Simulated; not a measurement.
# FeNiGe: which moments are parallel?

FeNiGe, hexagonal, space group P6₃/mmc (No. 194). Collinear spins, PBEsol. Arrows show the moments; their direction in space is only a way to draw them. Other atoms are drawn small. Thin lines mark a cell that repeats in the calculation.

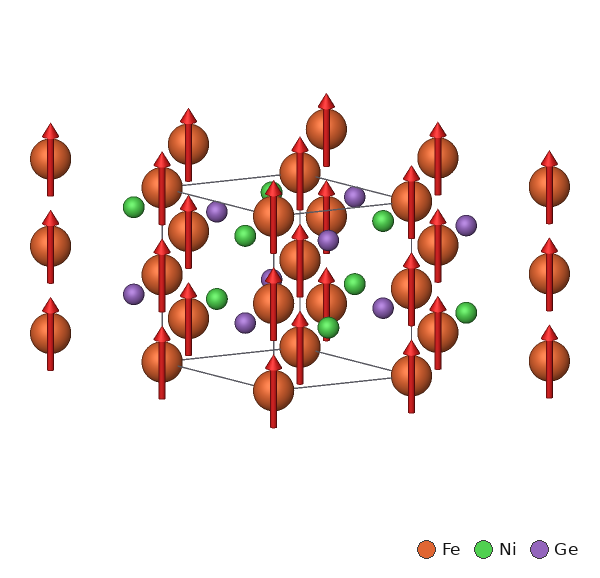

The Fe atoms carry 2.27 μB each, as the program attributes them to the atoms. Weaker moments, up to 0.12 μB on Ni, have no arrow. All Fe moments point the same way: the order is ferromagnetic. Whether this order is the lowest in energy takes runs of other orders to tell.

Run time: 18 s on 4 threads of Arm Neoverse V1, shared host (SCF, PBEsol, spin-polarised, FeNiGe, 6 atoms, k-mesh 10×10×8, cutoff 420 eV).
